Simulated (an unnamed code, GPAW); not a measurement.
**Accuracy in the optics of SnSe (model structure)**

Settings are changed, step by step, from a base run on SnSe (model structure). The cell was made here by substitution or stacking, whether or not such a phase is known. The cell is first relaxed with the unnamed code.

Main program and level: GPAW 26.7.0; DFT, revPBE, plane-wave PAW (GPAW data sets), scalar-relativistic, RPA, optical limit.

## Step 1: Starting point

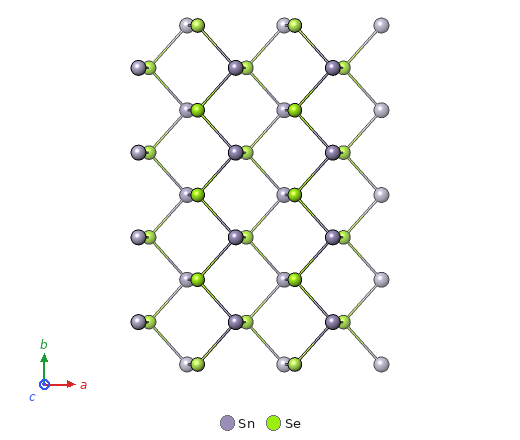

The starting structure, seen from above (tin purple, selenium green). 2×3×1 cells are drawn. Some periodic images of atoms are drawn too.

The cell holds 4 atoms: 2 Sn and 2 Se. Its edges and angles: a = 4.692 Å, b = 4.092 Å, c = 29.764 Å, α = 90.0°, β = 90.0°, γ = 90.0°. All Ge replaced by Sn in a single layer of GeSe. Vacuum lies along c. The height across the vacuum is the one that the program set for its solve, not the one typed.

## Step 2: Relaxation

Spectra hang on bond lengths, so the cell is first brought to its minimum.

This step: DFT, revPBE, plane-wave PAW, default files, scalar-relativistic, relaxation (unnamed code).

The input, input.yaml:

```yaml
crystal:
  lattice:
    - [4.692075, 0.0, 0.0]
    - [0.0, 4.092175, 0.0]
    - [0.0, 0.0, 18.78382]
  atoms:
    - { symbol: Sn, position: [0.891, 0.0, 0.57938127] }
    - { symbol: Sn, position: [0.391, 0.5, 0.42061873] }
    - { symbol: Se, position: [0.0, 0.0, 0.43723341] }
    - { symbol: Se, position: [0.5, 0.5, 0.56276659] }
  periodic: [true, true, false]
kpoints:
  mp_grid: { grid: [5, 6, 1] }
scf:
  occupations: { method: fermi_dirac, width: 0.05 }
hamiltonian:
  xc: revpbe
output:
  forces: true
  stress: true
  write_density: true
  write_potential: true
  elf: true
  volumetric_format: npy
relax:
  f_tol: 0.02
  max_steps: 50
  cell: {}
```

Command:

```bash
dft run input.yaml --threads 1 --pin off --max-ram 4096MiB --backend cpu --events-out ev --progress --plain --runs-dir out
```

Numbers of over 12 decimals in the logs are rounded to 6 here.

The log of the run:

```text
[...]
F+E_penalty+E_count = -23009.11427307 eV   max|allowed force component| = 4.119e-3 eV/Å   (the final SCF, on the basis selected at the relaxed cell)
  cell:  # Å, volume = 585.7307 Å³
    - [4.584295, 0.0, 0.0]
    - [0.0, 4.292687, 0.0]
    - [0.0, 0.0, 29.764334]
  atoms:
    - { symbol: Sn, position: [0.904737, 0.0, 0.362530] }
    - { symbol: Sn, position: [0.404737, 0.5, 0.268555] }
    - { symbol: Se, position: [-0.013737, 0.0, 0.271303] }
    - { symbol: Se, position: [0.486263, 0.5, 0.359782] }
[key lines of the parts left out:]
SCF converged after 8 iterations
Free energy (F): -23009.114273 eV
Fermi energy:    -3.831292 eV
P = ½ c Tr σ = -0.0127 N/m
```

Elapsed: 3.6 min, on 1 thread of Arm Neoverse V1, shared host; peak memory 0.69 GiB.

With the open boundary the program solves in a cell lengthened to 29.8 Å along the normal; volumes below are of that cell.

Relaxation path:

```
step  energy less that of the first step (eV)  largest force component (eV/Å)  volume (Å³)
   1                                   0.0000                          0.2489       571.50
   2                                  -0.0461                          0.2695       589.15
   3                                  -0.0362                          0.2151       597.51
   4                                  -0.0635                          0.0811       601.71
   5                                  -0.0702                          0.0277       597.73
   6                                  -0.0756                          0.0055       587.17
   7                                  -0.0763                          0.0040       585.73
  8*                                  -0.0768                          0.0041       585.73
```

Relaxation steps marked * repeat the geometry before them on a plane-wave basis chosen anew for their cell, so energy and pressure can jump there. Relaxation step 3 was tried and not accepted.

The run keeps the 4 symmetry operations that it works with, so distortions that break them were not tested.

```
cell as run  before  after  change
      a (Å)   4.692  4.584  -2.3 %
      b (Å)   4.092  4.293  +4.9 %
```

The atoms that moved most (Å, along periodic axes as changes of fractional coordinates times the final cell, across vacuum about the mean position):

```
atom      dx     dy      dz  length
 Se3  -0.063  0.000  -0.138   0.151
 Se4  -0.063  0.000   0.138   0.151
 Sn2   0.063  0.000   0.093   0.112
 Sn1   0.063  0.000  -0.093   0.112
```

Final coordinates:

```xyz
4
Lattice="4.5843 0.0000 0.0000 0.0000 4.2927 0.0000 0.0000 0.0000 29.7643" Properties=species:S:1:pos:R:3
Sn    4.1476    0.0000   10.7905
Sn    1.8554    2.1463    7.9934
Se   -0.0630    0.0000    8.0752
Se    2.2292    2.1463   10.7087
```

The relaxation ends with a largest force component of 0.0041 eV/Å.

## Step 3: Ground state

The self-consistent density comes first; it also tells whether there is a gap, which decides the occupations and the need for a Drude term.

This step: DFT, revPBE, plane-wave PAW (GPAW data sets), scalar-relativistic, ground state (GPAW 26.7.0).

The cell differs from the one that the last finished run ended in (c 29.764 → 18.784 Å).

The input, gs.py:

```python
from ase import Atoms
from ase.dft.bandgap import bandgap
from gpaw import GPAW, PW, FermiDirac

atoms = Atoms(['Sn', 'Sn', 'Se', 'Se'],
              cell=[[4.584294887000, 0.000000000000, 0.000000000000],
                    [0.000000000000, 4.292687214800, 0.000000000000],
                    [0.000000000000, 0.000000000000, 18.783820000000]],
              scaled_positions=[[0.904736547900, 0.000000000000, 0.574455040400],
                                [0.404736547900, 0.500000000000, 0.425544959600],
                                [0.986263452100, 0.000000000000, 0.429899567300],
                                [0.486263452100, 0.500000000000, 0.570100432700]],
              pbc=[True, True, False])
atoms.calc = GPAW(mode=PW(400), xc='revPBE', kpts={'size': (5, 5, 1), 'gamma': True},
                  occupations=FermiDirac(0.05), maxiter=150, txt='gs.txt')
print('energy (eV)', atoms.get_potential_energy())
print('Fermi level (eV)', atoms.calc.get_fermi_level())
print('valence electrons', atoms.calc.get_number_of_electrons())
print('gap (eV)', bandgap(atoms.calc, output=None)[0])
print('direct gap (eV)', bandgap(atoms.calc, direct=True, output=None)[0])
atoms.calc.write('gs.gpw')
```

Command:

```bash
OMP_NUM_THREADS=1 python gs.py
```

The log of the run:

```text
__  _  _
 | _ |_)|_||  |
 |__||  | ||/\| - 26.7.0

Versions:
  Python: 3.12.14
  ASE:    3.29.0
  Numpy:  2.5.5
  Scipy:  1.18.1
  Libxc:  7.0.0

Input parameters:
  mode=PW(ecut=400.0),
  kpts=MonkhorstPack(size=(5, 5, 1), gamma=True),
  maxiter=150,
  occupations=Occupations(name='fermi-dirac', width=0.05, fixmagmom=False),
  xc=XC(name='revPBE')

Diagonalizing LCAO Hamiltonian
Converting LCAO to pw mode
[...]
|         24 |         2.594 |     0.000 |
|         25 |         3.142 |     0.000 |

Gap: 1.184 eV
Transition (v -> c):
  (s=0, k=6, n=19, [0.40, 0.00, 0.00]) -> (s=0, k=2, n=20, [0.00, 0.40, 0.00])
Direct/indirect transitions are different
Direct gap: 1.219 eV
Transition at: (s=0, k=6, n=19, [0.40, 0.00, 0.00])
vacuum-level: 2.972  # V

--- standard output ---
energy (eV) -15.375732
Fermi level (eV) -0.892747
valence electrons 40.0
gap (eV) 1.184165
direct gap (eV) 1.219025
[key lines of the parts left out:]
Converged in 10 steps
Free energy:     -15.375733
dipole moment: (23.948785, -30.311715, 0.000159)  # |e|*Ang
```

This step gave:

| Quantity | Value |
| --- | --- |
| energy | -15.38 eV |
| Fermi energy | -0.8927 eV |
| gap on the k-mesh | 1.184 eV |
| direct gap on the mesh | 1.219 eV |
| electrons | 40 |

There is a gap, 1.18 eV on this mesh (points off the mesh can give less), so no carriers' term is needed.

## Step 4: Bands for the response

The response needs many more empty bands than the density does.

This step: DFT, revPBE, plane-wave PAW (GPAW data sets), scalar-relativistic, bands at fixed density (GPAW 26.7.0).

The input, nscf.py:

```python
from ase.dft.bandgap import bandgap
from gpaw import GPAW, FermiDirac

calc = GPAW('gs.gpw').fixed_density(kpts={'size': (12, 13, 1), 'gamma': True}, nbands=81, convergence={'bands': 75},
                                    occupations=FermiDirac(0.001), txt='nscf.txt')
print('gap (eV)', bandgap(calc, output=None)[0])
print('direct gap (eV)', bandgap(calc, direct=True, output=None)[0])
print('top band over the Fermi level (eV)', min(calc.get_eigenvalues(kpt=k)[74] for k in range(len(calc.get_ibz_k_points()))) - calc.get_fermi_level())
calc.write('full.gpw', mode='all')
```

Command:

```bash
OMP_NUM_THREADS=1 python nscf.py
```

The log of the run:

```text
Diagonalizing LCAO Hamiltonian
Converting LCAO to pw mode
convergence criteria:
- Maximum integral of absolute [eigenst]ate change: 4e-08 eV^2 / valence electron
maximum number of iterations: 150

SCF iterations
|iter     |      energy | eigst |  dens |
|iter:   1||             | +3.45 |       |
|iter:   2||             | +2.12 |       |
|iter:   3||             | +1.36 |       |
[...]
|iter:  20||             | -7.02 |       |
|iter:  21||             | -7.32 |       |
|iter:  22||             | -7.61c|       |
SCF steps: 22
  __  _  _
 | _ |_)|_||  |
 |__||  | ||/\| - 26.7.0

Versions:
  Python: 3.12.14
  ASE:    3.29.0
  Numpy:  2.5.5
  Scipy:  1.18.1
  Libxc:  7.0.0

Input parameters:
  mode=PW(ecut=400.0),
  convergence={'bands': 75},
  gpts=array([24, 20, 90]),
  kpts=MonkhorstPack(size=(12, 13, 1), gamma=True),
  maxiter=150,
  nbands=81,
  occupations=Occupations(name='fermi-dirac', width=0.001, fixmagmom=False),
  parallel={},
  xc=XC(name='revPBE')

--- standard output ---
gap (eV) 1.215113
direct gap (eV) 1.215113
top band over the Fermi level (eV) 15.935773
```

Numbers from this step:

* gap on the k-mesh: 1.215 eV
* direct gap on the mesh: 1.215 eV

## Step 5: Dielectric function, RPA

Local fields let the induced charge screen the field inside the cell, which as a rule lowers ε, most along directions where the density is uneven.

This step: DFT, revPBE, plane-wave PAW (GPAW data sets), scalar-relativistic, RPA, optical limit (GPAW 26.7.0).

The input, df.py:

```python
from gpaw.response.df import DielectricFunction

df = DielectricFunction('full.gpw', frequencies={'type': 'nonlinear', 'domega0': 0.03, 'omega2': 8},
                        ecut=30,
                        eta=0.1,
                        nbands=75,
                        truncation='2D',
                        txt='df.txt')
for direction in ['x', 'y', 'z']:
    df.get_polarizability(xc='RPA', direction=direction, filename=f'df_{direction}.csv')
```

Command:

```bash
OMP_NUM_THREADS=1 python df.py
```

The log of the run:

```text
Using integrator: PointIntegrator
NonLinearFrequencyDescriptor(from 0.000 to 39.955 eV, 435 points)
Nonperiodic BCs:  [False False  True]
Using integrator: PointIntegrator
NonLinearFrequencyDescriptor(from 0.000 to 39.955 eV, 435 points)
Nonperiodic BCs:  [False False  True]

Calculating chi0 body with:
    Ground state adapter containing:
    Number of spins: 1
    Number of kpoints: 156
    Number of irreducible kpoints: 49
    Number of completely occupied states: 20
    Number of partially occupied states: 20

    Linear response parametrization:
    q_c: [0.0, 0.0, 0.0]
[...]
Calculating chi0 optical extensions with:
    Ground state adapter containing:
    Number of spins: 1
    Number of kpoints: 156
    Number of irreducible kpoints: 49
    Number of completely occupied states: 20
    Number of partially occupied states: 20

    Linear response parametrization:
    Number of frequency points: 435
    Planewave cutoff: 30.0
    Number of bands: 75
    Number of planewaves: 127
    Broadening (eta): 0.1
Integrating chi0 head and wings.

Symmetries of q_c:
    Direct symmetries (Uq -> q): 2
    Indirect symmetries (TUq -> q): 2
In total 4 allowed symmetries.

49 groups of equivalent kpoints. 68.589744% reduction.

Integral kind: spectral function wings
```

This step gave:

- static polarisability along x: 7.029 Å

The absorbance of the free sheet has structure finer than the step of the table below, so its rows give means over 1 eV, whole bins alone (the curve runs from 0 to 15.9 eV). Peaks (eV: height): E ∥ x 2.2: 16.1, 2.8: 16.1, 3.2: 16.1, 7.9: 6.86; E ∥ y 2.2: 19.2, 2.8: 18.3, 7.9: 6.81.

Sum at mesh points, not converged in k; values under the direct gap are tails of Lorentzian lines. The absorbance of the free sheet by photon energy; means over each step:

```
photon energy (eV)  E ∥ x (%)  E ∥ y (%)
                 1       1.04      0.525
                 2       9.44       11.4
                 3       15.2       15.1
                 4       9.37       9.65
                 5       6.70       6.98
                 6       5.32       6.03
                 7       5.04       5.15
                 8       5.47       5.69
                 9       5.34       5.30
                10       4.93       4.07
                11       4.84       3.92
                12       4.05       3.56
                13       2.87       2.55
                14       2.16       2.07
                15       1.89       1.87
```

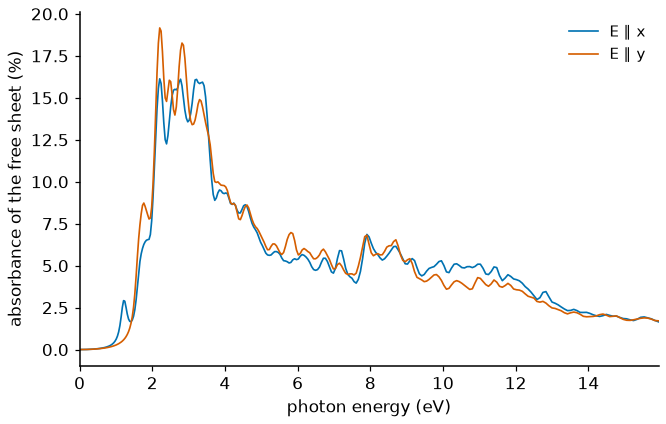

Absorbance of the free sheet against photon energy.

## Step 6: Broadening, 0.3 eV

The broadening is typed; it stands in for lifetimes and for the finite mesh, and it sets peak heights.

The input, df.py:

```python
from gpaw.response.df import DielectricFunction

df = DielectricFunction('full.gpw', frequencies={'type': 'nonlinear', 'domega0': 0.03, 'omega2': 8},
                        ecut=30,
                        eta=0.3,
                        nbands=75,
                        truncation='2D',
                        txt='df.txt')
for direction in ['x']:
    df.get_polarizability(xc='RPA', direction=direction, filename=f'df_{direction}.csv')
```

Command:

```bash
OMP_NUM_THREADS=1 python df.py
```

The log of the run:

```text
Using integrator: PointIntegrator
NonLinearFrequencyDescriptor(from 0.000 to 39.955 eV, 435 points)
Nonperiodic BCs:  [False False  True]
Using integrator: PointIntegrator
NonLinearFrequencyDescriptor(from 0.000 to 39.955 eV, 435 points)
Nonperiodic BCs:  [False False  True]

Calculating chi0 body with:
    Ground state adapter containing:
    Number of spins: 1
    Number of kpoints: 156
    Number of irreducible kpoints: 49
    Number of completely occupied states: 20
    Number of partially occupied states: 20

    Linear response parametrization:
    q_c: [0.0, 0.0, 0.0]
[...]
Calculating chi0 optical extensions with:
    Ground state adapter containing:
    Number of spins: 1
    Number of kpoints: 156
    Number of irreducible kpoints: 49
    Number of completely occupied states: 20
    Number of partially occupied states: 20

    Linear response parametrization:
    Number of frequency points: 435
    Planewave cutoff: 30.0
    Number of bands: 75
    Number of planewaves: 127
    Broadening (eta): 0.3
Integrating chi0 head and wings.

Symmetries of q_c:
    Direct symmetries (Uq -> q): 2
    Indirect symmetries (TUq -> q): 2
In total 4 allowed symmetries.

49 groups of equivalent kpoints. 68.589744% reduction.

Integral kind: spectral function wings
```

Read-outs, printed or worked out from the files:

```
static polarisability along x : 6.924 Å
```

The absorbance of the free sheet has structure finer than the step of the table below, so its rows give means over 0.5 eV, whole bins alone (the curve runs from 0 to 15.9 eV). Peaks (eV: height): base run 2.21: 16.1, 2.78: 16.1, 3.22: 16.1, 7.91: 6.86; broadening, 0.3 eV 3.22: 13.7.

The runs together. Table of absorbance of the free sheet by photon energy; means over each step:

```
photon energy (eV)  base run (%)  broadening, 0.3 eV (%)
               0.5        0.0623                   0.167
               1.0          1.03                    1.11
               1.5          3.17                    3.47
               2.0          9.99                    8.47
               2.5          14.4                    12.5
               3.0          14.9                    13.5
               3.5          13.2                    12.3
               4.0          9.15                    9.57
               4.5          8.30                    8.34
               5.0          6.40                    6.92
               5.5          5.57                    6.00
               6.0          5.43                    5.65
               6.5          5.05                    5.36
               7.0          5.20                    5.27
               7.5          4.46                    5.09
               8.0          6.08                    5.68
               8.5          5.73                    5.66
               9.0          5.38                    5.37
               9.5          4.70                    4.97
              10.0          4.96                    4.98
              10.5          4.97                    4.93
              11.0          4.86                    4.81
              11.5          4.54                    4.52
              12.0          4.17                    4.11
              12.5          3.32                    3.52
              13.0          2.97                    3.06
              13.5          2.37                    2.60
              14.0          2.15                    2.34
              14.5          2.02                    2.17
              15.0          1.85                    2.03
              15.5          1.87                    1.96
```

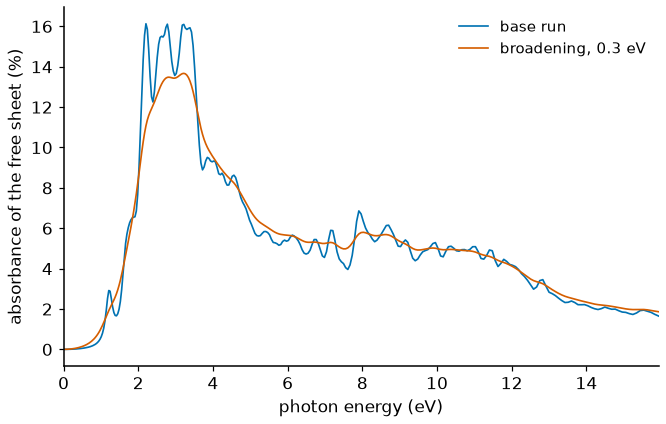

Absorbance of the free sheet against photon energy.

The static polarisability goes from 7.03 to 6.92 Å.

## Step 7: Local-field cutoff, 15 eV

Local fields come from the short-wavelength part of the response; the cutoff sets how many plane waves describe it.

The input, df.py:

```python
from gpaw.response.df import DielectricFunction

df = DielectricFunction('full.gpw', frequencies={'type': 'nonlinear', 'domega0': 0.03, 'omega2': 8},
                        ecut=15,
                        eta=0.1,
                        nbands=75,
                        truncation='2D',
                        txt='df.txt')
for direction in ['z']:
    df.get_polarizability(xc='RPA', direction=direction, filename=f'df_{direction}.csv')
```

Command:

```bash
OMP_NUM_THREADS=1 python df.py
```

The log of the run:

```text
Using integrator: PointIntegrator
NonLinearFrequencyDescriptor(from 0.000 to 39.955 eV, 435 points)
Nonperiodic BCs:  [False False  True]
Using integrator: PointIntegrator
NonLinearFrequencyDescriptor(from 0.000 to 39.955 eV, 435 points)
Nonperiodic BCs:  [False False  True]

Calculating chi0 body with:
    Ground state adapter containing:
    Number of spins: 1
    Number of kpoints: 156
    Number of irreducible kpoints: 49
    Number of completely occupied states: 20
    Number of partially occupied states: 20

    Linear response parametrization:
    q_c: [0.0, 0.0, 0.0]
[...]
Calculating chi0 optical extensions with:
    Ground state adapter containing:
    Number of spins: 1
    Number of kpoints: 156
    Number of irreducible kpoints: 49
    Number of completely occupied states: 20
    Number of partially occupied states: 20

    Linear response parametrization:
    Number of frequency points: 435
    Planewave cutoff: 15.0
    Number of bands: 75
    Number of planewaves: 47
    Broadening (eta): 0.1
Integrating chi0 head and wings.

Symmetries of q_c:
    Direct symmetries (Uq -> q): 2
    Indirect symmetries (TUq -> q): 2
In total 4 allowed symmetries.

49 groups of equivalent kpoints. 68.589744% reduction.

Integral kind: spectral function wings
```

The local-field cutoff is low, so local fields may not be converged.

The runs together. The Im polarisability per area by photon energy; read off at these points:

```
photon energy (eV)  base run (Å)  local-field cutoff, 15 eV (Å)
                 0             0                              0
                 1        6.4e-4                         6.4e-4
                 2       0.00335                        0.00326
                 3        0.0142                         0.0144
                 4        0.0202                         0.0198
                 5        0.0327                         0.0327
                 6        0.0522                         0.0542
                 7        0.0707                         0.0753
                 8         0.276                          0.235
                 9         0.183                          0.158
                10         0.150                          0.134
                11         0.233                          0.209
                12         0.318                          0.308
                13         0.391                          0.367
                14         0.672                          0.641
                15          1.02                          0.969
```

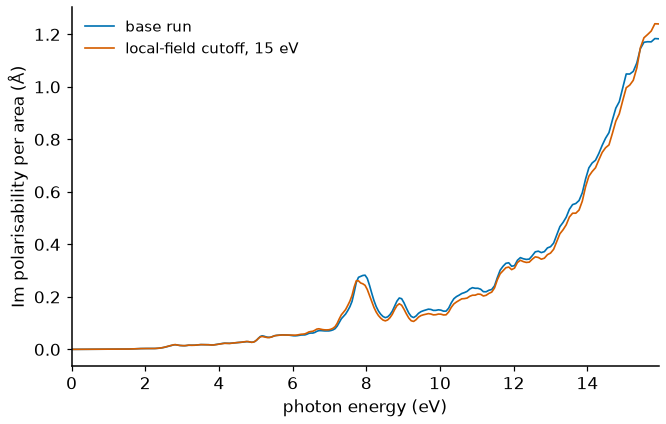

Im polarisability per area, plotted against photon energy.

[end of part 1 of 2]

[Machine, clock and banner lines and Python warnings are left out of the logs.]

[Logs are printed without paths, hosts, clocks, repeated set-up lines and the standing remarks that a program may print on its own settings, such as how far it seeks lower states.]

[Hosts, paths, dates, database ids (printed as entryN), source tags and the programs' standing remarks are cut or masked in the printed files.]
